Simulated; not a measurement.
# Magnetic order in a calculation of NaNiO₂

NaNiO₂ in the monoclinic space group P2₁/c. Collinear spins, PBE+U. Red arrows stand for moments up, blue ones for moments down; the arrows' direction in space is only a way to draw them. Other atoms are drawn small. Thin lines mark a cell that repeats in the calculation.

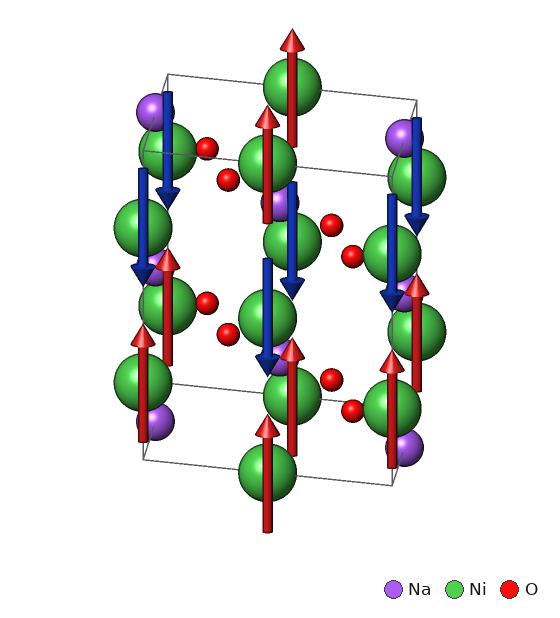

The Ni atoms carry 0.94 μB each, as the program attributes them to the atoms. Weaker moments, up to 0.14 μB on O, have no arrow. Counted once each, as many moments point up as down, so the order is antiferromagnetic; the picture shows some atoms more than once. Seen from any one Ni atom, of the 4 Ni at 2.92 Å, 2 are parallel and 2 antiparallel; both Ni at 3.00 Å are antiparallel; both Ni at 5.01 Å are parallel. One run doesn't tell whether another order has a lower energy.

Run time: 2.5 min on 4 threads of Arm Neoverse V1, shared host (SCF, PBE+U, spin-polarised, NaNiO2, 16 atoms, k-mesh 6×5×6, cutoff 420 eV).
